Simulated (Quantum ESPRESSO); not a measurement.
# Collinear magnetic orders of MnAu4 with Quantum ESPRESSO

Does MnAu4 prefer parallel or opposed moments, or none?

Main program and level: Quantum ESPRESSO 7.5; PBE; plane waves with GBRV 1.5 PBE potentials, no spin-orbit coupling.

**1. Set-up**

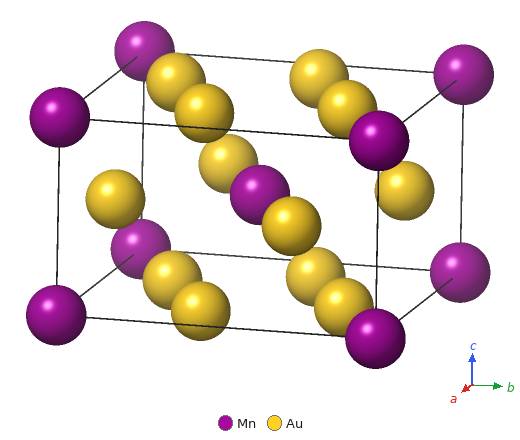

Start, viewed slightly off an axis; manganese purple, gold yellow. This picture shows the conventional cell, with its axes. Some periodic images of atoms are drawn too.

Structure file:

```cif
data_structure
_symmetry_space_group_name_H-M 'I4/m'
_symmetry_Int_Tables_number 87
_cell_length_a 6.5306
_cell_length_b 6.5306
_cell_length_c 4.0021
_cell_angle_alpha 90.000
_cell_angle_beta 90.000
_cell_angle_gamma 90.000
_cell_volume 170.68
loop_
_atom_site_label
_atom_site_type_symbol
_atom_site_symmetry_multiplicity
_atom_site_Wyckoff_symbol
_atom_site_fract_x
_atom_site_fract_y
_atom_site_fract_z
_atom_site_occupancy
Mn1 Mn 2 a 0.00000 0.00000 0.00000 1
Au1 Au 8 h 0.79539 0.39846 0.00000 1
```

The cell comes from Materials Project 2023-11-01, a database of computed structures, and need not be the stable phase.

**2. Run 1 (ferro +)**

The signs are those of the starting moments on the seeded atoms, the atoms that are given a moment.

pw.in reads:

```
&CONTROL
  calculation = 'scf'
  prefix = 'pwscf'
  outdir = './tmp'
  pseudo_dir = './pseudo'
  disk_io = 'nowf'
/
&SYSTEM
  ibrav = 0
  celldm(1) = 8
  nat = 5
  ntyp = 2
  ecutwfc = 40
  ecutrho = 280
  nbnd = 41
  occupations = 'smearing'
  smearing = 'fd'
  degauss = 0.00367493
  nspin = 2
  starting_magnetization(1) = 0.2333
  starting_magnetization(2) = 0
/
&ELECTRONS
  conv_thr = 1d-08
  electron_maxstep = 150
  mixing_beta = 0.3
/
ATOMIC_SPECIES
Mn     54.9380 mn_pbe_v1.5.uspp.F.UPF
Au    196.9666 au_pbe_v1.uspp.F.UPF
CELL_PARAMETERS alat
  -0.7713098232084    0.7713098232084    0.4726816080395
   0.7713098232084   -0.7713098232084    0.4726816080395
   0.7713098232084    0.7713098232084   -0.4726816080395
ATOMIC_POSITIONS crystal
Mn      0.0000000000    0.0000000000    0.0000000000
Au      0.6015449600    0.7953882600    0.3969332300
Au      0.7953882600    0.3984550400    0.1938433000
Au      0.2046117400    0.6015449600    0.8061567000
Au      0.3984550400    0.2046117400    0.6030667700
K_POINTS automatic
10 10 10 0 0 0
```

On the command line:

```console
$ OMP_NUM_THREADS=1 mpirun -n 4 pw.x -nk 4 -in pw.in > pw.out
```

Output:

```text
Program PWSCF v.7.5 starts

     Message from routine setup:
     using ibrav=0 with symmetry is DISCOURAGED, use correct ibrav instead

     K-points division:     npool     =       4
     Subspace diagonalization in iterative solution of the eigenvalue problem:

     G-vector sticks info
     --------------------
     sticks:   dense  smooth     PW     G-vecs:    dense   smooth      PW
     Sum        1479     841    289                45561    19659    4013

     Using Slab Decomposition

     bravais-lattice index     =            0
     lattice parameter (alat)  =       8.0000  a.u.
     unit-cell volume          =     575.9123 (a.u.)^3
     number of atoms/cell      =            5
     number of atomic types    =            2
     number of electrons       =        59.00
     number of Kohn-Sham states=           41
     kinetic-energy cutoff     =      40.0000  Ry
     charge density cutoff     =     280.0000  Ry
     scf convergence threshold =      1.0E-08
     mixing beta               =       0.3000
     number of iterations used =            8  plain     mixing
     Exchange-correlation= SLA  PW   PBE  PBE
                           (   1   4   3   4   0   0   0)

     celldm(1)=   8.000000  celldm(2)=   0.000000  celldm(3)=   0.000000
     celldm(4)=   0.000000  celldm(5)=   0.000000  celldm(6)=   0.000000

     crystal axes: (cart. coord. in units of alat)
               a(1) = (  -0.771310   0.771310   0.472682 )
               a(2) = (   0.771310  -0.771310   0.472682 )
               a(3) = (   0.771310   0.771310  -0.472682 )

     reciprocal axes: (cart. coord. in units 2 pi/alat)
               b(1) = (  0.000000  0.648248  1.057794 )
               b(2) = (  0.648248  0.000000  1.057794 )
               b(3) = (  0.648248  0.648248  0.000000 )

     PseudoPot. # 1 for Mn read from file:
     mn_pbe_v1.5.uspp.F.UPF
     Pseudo is Ultrasoft + core correction, Zval = 15.0
     Generated by new atomic code, or converted to UPF format
     Using radial grid of  859 points,  6 beta functions with:
                l(1) =   0
                l(2) =   0
                l(3) =   1
                l(4) =   1
                l(5) =   2
                l(6) =   2
     Q(r) pseudized with  8 coefficients,  rinner =    0.950   0.950   0.950
                                                       0.950   0.950

     PseudoPot. # 2 for Au read from file:
     au_pbe_v1.uspp.F.UPF
     Pseudo is Ultrasoft + core correction, Zval = 11.0
     Generated by new atomic code, or converted to UPF format
     Using radial grid of  985 points,  7 beta functions with:
                l(1) =   0
                l(2) =   0
                l(3) =   1
                l(4) =   1
                l(5) =   2
                l(6) =   2
                l(7) =   3
     Q(r) pseudized with  6 coefficients,  rinner =    1.900   1.900   1.900
                                                       1.900   1.900   1.900
                                                       1.900

     atomic species   valence    mass     pseudopotential
     Mn               15.00    54.93800     Mn( 1.00)
     Au               11.00   196.96660     Au( 1.00)

     Starting magnetic structure
     atomic species   magnetization
     Mn              0.233
     Au              0.000

      8 Sym. Ops., with inversion, found

   Cartesian axes

     site n.     atom                  positions (alat units)
         1        Mn     tau(   1) = (   0.0000000   0.0000000   0.0000000  )
         2        Au     tau(   2) = (   0.4556717   0.1566453   0.4726816  )
         3        Au     tau(   3) = (  -0.1566453   0.4556717   0.4726816  )
         4        Au     tau(   4) = (   0.9279551   0.3156381   0.0000000  )
         5        Au     tau(   5) = (   0.3156381   0.6146646   0.0000000  )

     number of k points=   144  Fermi-Dirac smearing, width (Ry)=  0.0037

     Number of k-points >= 100: set verbosity='high' to print them.

     Dense  grid:    45561 G-vectors     FFT dimensions: (  54,  54,  54)

     Smooth grid:    19659 G-vectors     FFT dimensions: (  40,  40,  40)

     Check: negative core charge=   -0.000009
     Generating pointlists ...
     new r_m :   0.2784 (alat units)  2.2274 (a.u.) for type    1
     new r_m :   0.2776 (alat units)  2.2206 (a.u.) for type    2

     Initial potential from superposition of free atoms

     starting charge      58.4994, renormalised to      59.0000
     Starting wfcs are   49 randomized atomic wfcs

     Self-consistent Calculation

     iteration #  1     ecut=    40.00 Ry     beta= 0.30
     Davidson diagonalization with overlap
     ethr =  1.00E-02,  avg # of iterations =  3.4

     total energy              =    -670.50422832 Ry
     estimated scf accuracy    <       2.07540757 Ry

     total magnetization       =     3.32 Bohr mag/cell
     absolute magnetization    =     3.48 Bohr mag/cell

     iteration #  2     ecut=    40.00 Ry     beta= 0.30
     Davidson diagonalization with overlap
     ethr =  3.52E-03,  avg # of iterations =  2.0

     total energy              =    -670.41069518 Ry
     estimated scf accuracy    <       8.23695642 Ry

     total magnetization       =     1.79 Bohr mag/cell
     absolute magnetization    =     1.82 Bohr mag/cell

     iteration #  3     ecut=    40.00 Ry     beta= 0.30
     Davidson diagonalization with overlap
     ethr =  3.52E-03,  avg # of iterations =  2.0

     total energy              =    -671.17550075 Ry
     estimated scf accuracy    <       0.03995817 Ry

     total magnetization       =     3.88 Bohr mag/cell
     absolute magnetization    =     4.11 Bohr mag/cell

     [... further iterations left out ...]

     iteration # 12     ecut=    40.00 Ry     beta= 0.30
     Davidson diagonalization with overlap
     ethr =  1.33E-09,  avg # of iterations =  2.9

     negative rho (up, down):  0.000E+00 2.683E-04

     total energy              =    -671.19396934 Ry
     estimated scf accuracy    <       0.00000005 Ry

     total magnetization       =     4.16 Bohr mag/cell
     absolute magnetization    =     4.52 Bohr mag/cell

     iteration # 13     ecut=    40.00 Ry     beta= 0.30
     Davidson diagonalization with overlap
     ethr =  7.75E-11,  avg # of iterations =  4.4

     negative rho (up, down):  0.000E+00 2.685E-04

     total energy              =    -671.19396934 Ry
     estimated scf accuracy    <       0.00000007 Ry

     total magnetization       =     4.16 Bohr mag/cell
     absolute magnetization    =     4.52 Bohr mag/cell

     iteration # 14     ecut=    40.00 Ry     beta= 0.30
     Davidson diagonalization with overlap
     ethr =  7.75E-11,  avg # of iterations =  2.0

     negative rho (up, down):  0.000E+00 2.684E-04

     total energy              =    -671.19396936 Ry
     estimated scf accuracy    <       0.00000001 Ry

     total magnetization       =     4.16 Bohr mag/cell
     absolute magnetization    =     4.52 Bohr mag/cell

     iteration # 15     ecut=    40.00 Ry     beta= 0.30
     Davidson diagonalization with overlap
     ethr =  1.86E-11,  avg # of iterations =  1.6

     negative rho (up, down):  0.000E+00 2.683E-04

     Magnetic moment per site  (integrated on atomic sphere of radius R)
     atom   1 (R=0.278)  charge= 13.6726  magn=  4.0347
     atom   2 (R=0.278)  charge=  9.2827  magn=  0.0254
     atom   3 (R=0.278)  charge=  9.2827  magn=  0.0254
     atom   4 (R=0.278)  charge=  9.2827  magn=  0.0254
     atom   5 (R=0.278)  charge=  9.2827  magn=  0.0254

     End of self-consistent calculation

     Number of k-points >= 100: set verbosity='high' to print the bands.

     the Fermi energy is    15.0142 ev

!    total energy              =    -671.19396936 Ry
     estimated scf accuracy    <          6.1E-10 Ry
     smearing contrib. (-TS)   =      -0.00094334 Ry
     internal energy E=F+TS    =    -671.19302601 Ry

     The total energy is F=E-TS. E is the sum of the following terms:
     one-electron contribution =     -79.62928130 Ry
     hartree contribution      =     100.45812950 Ry
     xc contribution           =    -275.66509704 Ry
     ewald contribution        =    -416.35677718 Ry

     total magnetization       =     4.16 Bohr mag/cell
     absolute magnetization    =     4.52 Bohr mag/cell

     convergence has been achieved in  15 iterations

=------------------------------------------------------------------------------=
   JOB DONE.
=------------------------------------------------------------------------------=
```

Wall time 4 min (4 MPI ranks of Arm Neoverse V1, shared host); peak memory 1.1 GiB; 16 min of CPU time.

Spin moment in the atom's sphere by atom:

```csv
atom,spin moment in the atom's sphere (μB)
Mn1,4.03
Au2,0.03
Au3,0.03
Au4,0.03
Au5,0.03
```

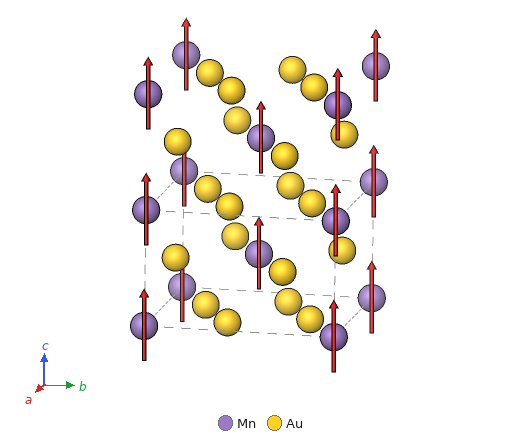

Spin moment in the atom's sphere as arrows, the longest 4.03 μB. Up and down stand for the sign. Arrows give size and sign along the axis of quantisation, drawn up and down the page. 1×1×2 conventional cells are drawn. Some periodic images of atoms are drawn too.

Numbers from this step:

```yaml
smearing_term_ts: 0.01283 eV
magnetization: 4.158 μB
absolute_magnetization: 4.522 μB
final_state: ferromagnetic
```

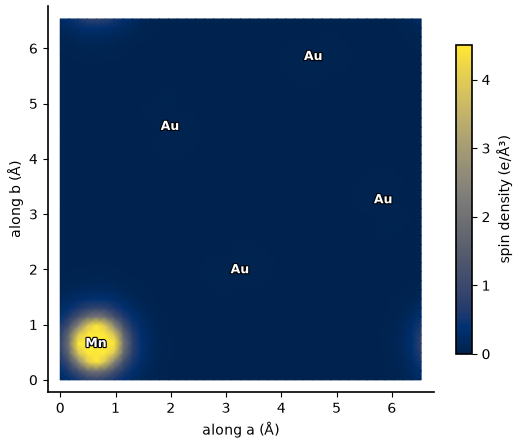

Spin density in the ab plane of the conventional cell at fractional z = 0.000, with atoms of Mn and Au within 0.2 Å of it. The map starts off the cell's origin, so that atoms lie inside it.

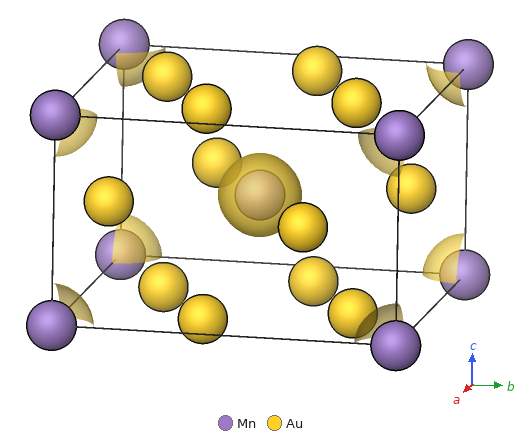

Surface of spin density = 0.43 e/Å³, which holds about 70 % of the integral of its size.

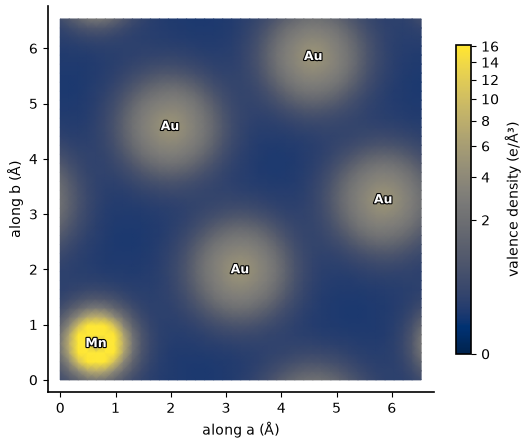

Valence density in the ab plane of the conventional cell at fractional z = 0.000, with atoms of Mn and Au within 0.2 Å of it. It is the smooth field of the valence electrons, not physical close to the nuclei. The map starts off the cell's origin, so that atoms lie inside it. The colour scale is stretched toward low values.

(Part 1 of 2 ends here.)

[Logs and program files are shortened in this print: banners, set-up blocks, solver, clock and traceback lines can be left out without a mark of their own.]

[Logs are printed without paths, hosts, clocks, repeated set-up lines and the standing remarks that a program may print on its own settings, such as how far it seeks lower states.]

[Hosts, paths, dates, database ids (printed as entryN), source tags and the programs' standing remarks are cut or masked in the printed files.]

[Where a cell is said to come from a database of computed structures, the database is the Materials Project.]
